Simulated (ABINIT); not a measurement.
# Quasiparticle gap of CaSe (Fm-3m) in ABINIT

How does a plane-wave GW calculation on CaSe (Fm-3m) run from the first input to the gap?

Main program and level: ABINIT 10.8.3; LDA and many-body steps on it, plane waves.

The database entry behind the starting cell differs from later determinations by our own check (0.1 to 0.3 % short, probably kX units), so it need not match the best structure at ambient conditions.

### 1. The structure

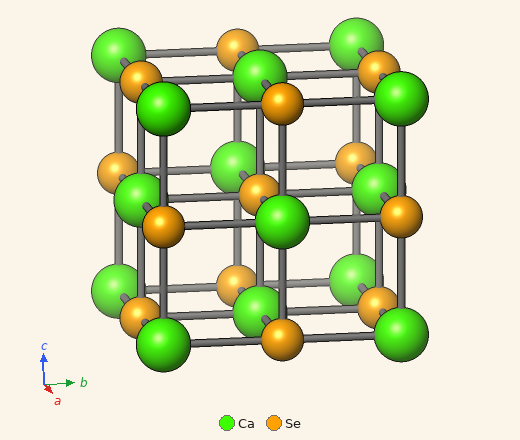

Start, viewed slightly off an axis; calcium green, selenium orange. This picture shows the conventional cell, with its axes. Some periodic images of atoms are drawn too.

As a file:

```cif
data_structure
_symmetry_space_group_name_H-M 'Fm-3m'
_symmetry_Int_Tables_number 225
_cell_length_a 5.9120
_cell_length_b 5.9120
_cell_length_c 5.9120
_cell_angle_alpha 90.000
_cell_angle_beta 90.000
_cell_angle_gamma 90.000
_cell_volume 206.63
loop_
_atom_site_label
_atom_site_type_symbol
_atom_site_symmetry_multiplicity
_atom_site_Wyckoff_symbol
_atom_site_fract_x
_atom_site_fract_y
_atom_site_fract_z
_atom_site_occupancy
Ca1 Ca 4 a 0.00000 0.00000 0.00000 1
Se1 Se 4 b 0.50000 0.00000 0.00000 1
```

The cell and positions come from the Crystallography Open Database and are kept as given unless a step says otherwise.

### 2. Ground state

This step: ABINIT 10.8.3; DFT, LDA, plane waves, norm-conserving pseudopotentials.

The ground-state density comes first.

Contents of run.abi:

```
acell 3*1.0 Angstrom
rprim 
  -0.000000000000 2.956000000000 2.956000000000
  2.956000000000 -0.000000000000 2.956000000000
  2.956000000000 2.956000000000 -0.000000000000
ntypat 2
znucl 20 34
natom 2
typat 1 2
xred 
  0.000000000000 0.000000000000 0.000000000000
  0.500000000000 0.500000000000 0.500000000000
pp_dirpath "pseudos"
pseudos "Ca.upf, Se.upf"
ecut 48
ngkpt 6 6 6
nshiftk 1
shiftk 0 0 0
kptopt 1
chksymbreak 0
nband 22
occopt 1
tolvrs 1e-10
nstep 60
prtwf 0
optforces 0
optstress 0
indata_prefix "in"
outdata_prefix "out"
tmpdata_prefix "tmp"
```

On the command line:

```sh
> OMP_NUM_THREADS=1 mpirun -n 4 abinit run.abi > log
```

Numbers of over 12 decimals in the logs are rounded to 6 here.

Log:

```text
.Version 10.8.3 of ABINIT. v10.8.2 released Aug 2026.

 Symmetries : space group Fm -3 m (#225); Bravais cF (face-center cubic)
================================================================================
 Values of the parameters that define the memory need of the present run
     intxc =       0    ionmov =       0      iscf =       7    lmnmax =       6
     lnmax =       6     mgfft =      50  mpssoang =       3    mqgrid =    3001
     natom =       2  nloc_mem =       1    nspden =       1   nspinor =       1
    nsppol =       1      nsym =      48    n1xccc =    2501    ntypat =       2
    occopt =       1   xclevel =       1
-    mband =          22        mffmem =           1         mkmem =           4
       mpw =        5564          nfft =      125000          nkpt =          16
================================================================================
  Rough estimation (10% accuracy) of disk space for files :
================================================================================

--------------------------------------------------------------------------------
------------- Echo of variables that govern the present computation ------------
--------------------------------------------------------------------------------
 -outvars: echo values of preprocessed input variables --------
            acell      1.8897261259E+00  1.8897261259E+00  1.8897261259E+00 Bohr

      chksymbreak           0
             ecut      4.80000000E+01 Hartree
-          fftalg         312

              ixc       -1012
              kpt      0.00000000E+00  0.00000000E+00  0.00000000E+00
                       1.66666667E-01  0.00000000E+00  0.00000000E+00
                       3.33333333E-01  0.00000000E+00  0.00000000E+00
                       5.00000000E-01  0.00000000E+00  0.00000000E+00
                       1.66666667E-01  1.66666667E-01  0.00000000E+00
                       3.33333333E-01  1.66666667E-01  0.00000000E+00
                       5.00000000E-01  1.66666667E-01  0.00000000E+00
                      -3.33333333E-01  1.66666667E-01  0.00000000E+00
                      -1.66666667E-01  1.66666667E-01  0.00000000E+00
   [... 5 further rows ...]
                      -3.33333333E-01  3.33333333E-01  1.66666667E-01
                      -3.33333333E-01  5.00000000E-01  1.66666667E-01
         kptrlatt        6    0    0      0    6    0      0    0    6
          kptrlen      4.73990399E+01
P           mkmem           4
            natom           2
            nband          22
            ngfft          50      50      50
             nkpt          16
            nstep          60
             nsym          48
           ntypat           2
              occ      2.000000  2.000000  2.000000  2.000000  2.000000  2.000000
                       2.000000  2.000000  2.000000  2.000000  2.000000  2.000000
                       2.000000  2.000000  2.000000  2.000000  2.000000  0.000000
                       0.000000  0.000000  0.000000  0.000000
        optforces           0
        optstress           0
            prtwf           0
            rprim     -0.0000000000E+00  2.9560000000E+00  2.9560000000E+00
[...]
spgroup         225

           tolvrs      1.00000000E-10

             xred      0.0000000000E+00  0.0000000000E+00  0.0000000000E+00
[...]
znucl       20.00000   34.00000

================================================================================

 chkinp: Checking input parameters for consistency.

================================================================================
== DATASET  1 ==================================================================
-   mpi_nproc: 4, omp_nthreads: 1 (-1 if OMP is not activated)

--- !DatasetInfo
iteration_state: {dtset: 1, }
dimensions: {natom: 2, nkpt: 16, mband: 22, nsppol: 1, nspinor: 1, nspden: 1, mpw: 5564, }
cutoff_energies: {ecut:  48.0, pawecutdg:  -1.0, }
electrons: {nelect:   3.40000000E+01, charge:   0.00000000E+00, occopt:   1.00000000E+00, tsmear:   1.00000000E-02, }

 Real(R)+Recip(G) space primitive vectors, cartesian coordinates (Bohr,Bohr^-1):
 R(1)=  0.0000000  5.5860304  5.5860304  G(1)= -0.0895090  0.0895090  0.0895090
 R(2)=  5.5860304  0.0000000  5.5860304  G(2)=  0.0895090 -0.0895090  0.0895090
 R(3)=  5.5860304  5.5860304  0.0000000  G(3)=  0.0895090  0.0895090 -0.0895090
 Unit cell volume ucvol=  3.4861004E+02 bohr^3
 Angles (23,13,12)=  6.00000000E+01  6.00000000E+01  6.00000000E+01 degrees

 getcut: wavevector=  0.0000  0.0000  0.0000  ngfft=  50  50  50
         ecut(hartree)=     48.000   => boxcut(ratio)=   2.03020

--- Pseudopotential description ------------------------------------------------
- Ca Generated using ONCVPSP code by D. R. Hamann
- 20.00000  10.00000  180309                  znucl, zion, pspdat
12 -1012 2 -1 1724                            pspcod,pspxc,lmax,lloc,mmax
     nproj     2     2     2
  pspatm : epsatm=   12.51424511
         --- l  ekb(1:nproj) -->
[...]
pspatm: atomic psp has been read  and splines computed

- Se Generated using ONCVPSP code by D. R. Hamann
- 34.00000  24.00000  180309                  znucl, zion, pspdat
12 -1012 2 -1 1198                            pspcod,pspxc,lmax,lloc,mmax
     nproj     2     2     2
  pspatm : epsatm=   25.89836092
         --- l  ekb(1:nproj) -->
[...]
2  -10.200299   -4.476278
 pspatm: atomic psp has been read  and splines computed

   1.30602861E+03                                ecore*ucvol(ha*bohr**3)
--------------------------------------------------------------------------------

_setup2: Arith. and geom. avg. npw (full set) are    5537.116    5537.098

================================================================================

--- !BeginCycle
iteration_state: {dtset: 1, }
solver: {iscf: 7, nstep: 60, nline: 4, wfoptalg: 0, }
tolerances: {tolvrs: 1.00E-10, }

     iter   Etot(hartree)      deltaE(h)  residm     vres2
 ETOT  1  -378.86408754184    -3.789E+02 1.902E+00 5.297E+01
 ETOT  2  -380.28630155043    -1.422E+00 3.532E-02 2.694E+02
 ETOT  3  -380.29972643778    -1.342E-02 1.732E-02 9.517E+01
 ETOT  4  -380.30694633660    -7.220E-03 3.358E-03 1.184E+00
 ETOT  5  -380.30705979710    -1.135E-04 3.572E-03 1.079E-01
 ETOT  6  -380.30706852421    -8.727E-06 7.118E-04 2.726E-04
 ETOT  7  -380.30706849275     3.146E-08 1.212E-03 8.333E-04
 ETOT  8  -380.30706855690    -6.415E-08 8.386E-04 1.562E-06
 ETOT  9  -380.30706855708    -1.756E-10 2.075E-03 3.949E-08
 ETOT 10  -380.30706855713    -5.417E-11 1.253E-03 8.183E-11

 At SCF step   10       vres2   =  8.18E-11 < tolvrs=  1.00E-10 =>converged.

--- !ResultsGS
iteration_state: {dtset: 1, }
comment   : Summary of ground state results
lattice_vectors:
- [ -0.0000000,   5.5860304,   5.5860304, ]
- [  5.5860304,  -0.0000000,   5.5860304, ]
- [  5.5860304,   5.5860304,  -0.0000000, ]
lattice_lengths: [   7.89984,    7.89984,    7.89984, ]
lattice_angles: [ 60.000,  60.000,  60.000, ] # degrees, (23, 13, 12)
lattice_volume:   3.4861004E+02
convergence: {deltae: -5.417E-11, res2:  8.183E-11, residm:  1.253E-03, diffor:  0.000E+00, }
etotal    :  -3.80307069E+02
entropy   :   0.00000000E+00
fermie    :   1.65263419E-01
cartesian_stress_tensor: null
pressure_GPa: null
xred      :
- [  0.0000E+00,   0.0000E+00,   0.0000E+00, Ca]
- [  5.0000E-01,   5.0000E-01,   5.0000E-01, Se]
cartesian_forces: null
force_length_stats: {min: null, max: null, mean: null, }

 Integrated electronic density in atomic spheres:
 ------------------------------------------------
 Atom  Sphere_radius  Integrated_density
    1        2.00000          7.57889658
    2        2.00000         21.29953273
================================================================================

 ----iterations are completed or convergence reached----

 Mean square residual over all n,k,spin=   45.256E-07; max=  12.526E-04
 reduced coordinates (array xred) for    2 atoms
       0.000000000000      0.000000000000      0.000000000000
       0.500000000000      0.500000000000      0.500000000000
 rms dE/dt=  0.0000E+00; max dE/dt=  0.0000E+00; dE/dt below (all hartree)
    1       0.000000000000      0.000000000000      0.000000000000
    2       0.000000000000      0.000000000000      0.000000000000

 cartesian coordinates (angstrom) at end:
    1      0.000000     0.000000     0.000000
    2      2.956000     2.956000     2.956000
 length scales=  1.889726125908  1.889726125908  1.889726125908 bohr
              =  1.000000000000  1.000000000000  1.000000000000 angstroms
 prteigrs : about to open file out_EIG
 Fermi (or HOMO) energy (hartree) =   0.16526   Average Vxc (hartree)=  -0.36495
 Eigenvalues (hartree) for nkpt=  16  k points:
 kpt#   1, nband= 22, wtk=  0.00463, kpt=  0.0000  0.0000  0.0000 (reduced coord)
  -7.37966   -5.17619   -5.17619   -5.17619   -1.52758   -1.52758   -1.52733   -1.52733
  -1.52733   -1.28192   -0.59207   -0.59207   -0.59207   -0.27118    0.16526    0.16526
   0.16526    0.27894    0.29583    0.29583    0.29583    0.31817
 prteigrs : prtvol=0 or 1, do not print more k-points.

--- !EnergyTerms
iteration_state     : {dtset: 1, }
comment             : Components of total free energy in Hartree
kinetic             :  1.59277775779945E+02
hartree             :  1.56188077611805E+02
xc                  : -3.96571099552393E+01
Ewald energy        : -1.62120426723388E+02
psp_core            :  3.74638841909751E+00
local_psp           : -4.12657589323594E+02
non_local_psp       : -8.50841843657605E+01
total_energy        : -3.80307068557134E+02
total_energy_eV     : -1.03486825345850E+04
band_energy         : -6.70864405290655E+01

== END DATASET(S) ==============================================================
================================================================================

 -outvars: echo values of variables after computation  --------
           etotal     -3.8030706856E+02
            nband          22
             nkpt          16
          spgroup         225
 [... the other variables as echoed above ...]

 Calculation completed.
```

The job ended after 17 s (4 MPI ranks of Arm Neoverse V2, shared host; peak memory 0.37 GiB; 69 s of CPU time).

Numbers from this step:

```
total energy               : -10348.6825 eV
gap                        : 1.874 eV
k of the valence top       : 0, 0, 0
k of the conduction bottom : 0.5, 0.5, 0
least direct gap           : 2.817 eV
```

The gap is indirect, with the least direct gap 0.94 eV higher.

(Continued in part 2 of 3.)

[Paths, hosts, dates, memory and timing lines, banners, echoed tables and standing remarks are left out of the program output.]

[Logs are printed without paths, hosts, clocks, repeated set-up lines and the standing remarks that a program may print on its own settings, such as how far it seeks lower states.]

[Runs of the session that timed out or met a known fault of the program may be left out.]

[Hosts, paths, dates, database ids (printed as entryN), source tags and the programs' standing remarks are cut or masked in the printed files.]

[G0W0 gaps are taken among the corrected bands and points alone; a level outside them can change the order at an edge.]

[Where the unnamed code stands beside ABINIT at settings called matched, ABINIT's density can come from a denser mesh and the files from another edition; pairs whose starting gaps differed by over 0.03 eV were left out, so agreement reads better than it is.]
